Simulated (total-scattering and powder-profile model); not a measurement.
# Reading crystallite size from peak widths: MgCd₃

MgCd₃ (space group Fm3̄m, No. 225), a = 7.081 Å (computed by DFT). The lines were simulated for Cu Kα₁ radiation with everything equal but the crystallites: large ones, ones of 100 nm and 5 nm, and ones with a microstrain of 0.4 %. The left panel shows the shape that the simulation gives one line, without its neighbours; the right one shows the widths of all lines.

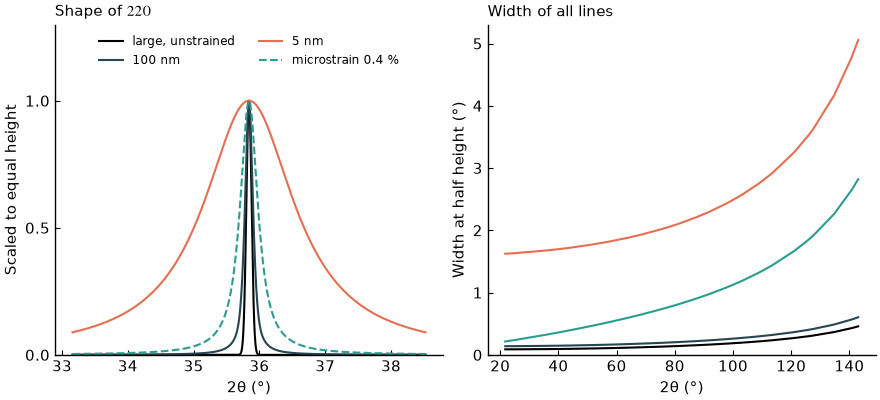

(220) at 35.8° is 0.092° wide for large, unstrained crystallites, which is the instrument's share, and 1.676° for crystallites of 5 nm. Scherrer's formula D = 0.9λ/(β cos θ), with the difference of 1.584° as β, gives 5.3 nm, close to the 5 nm put in. Microstrain, a spread of the lattice constants, broadens lines by 4ε tan θ and so acts most at high angles (0.214° to 2.821° wide over this range at 0.4 %), while the size broadens them by 1/cos θ, nearly evenly at low angles. That difference tells the two apart. The structure is taken as given: this run doesn't tell whether it is the form that the compound takes at room conditions.
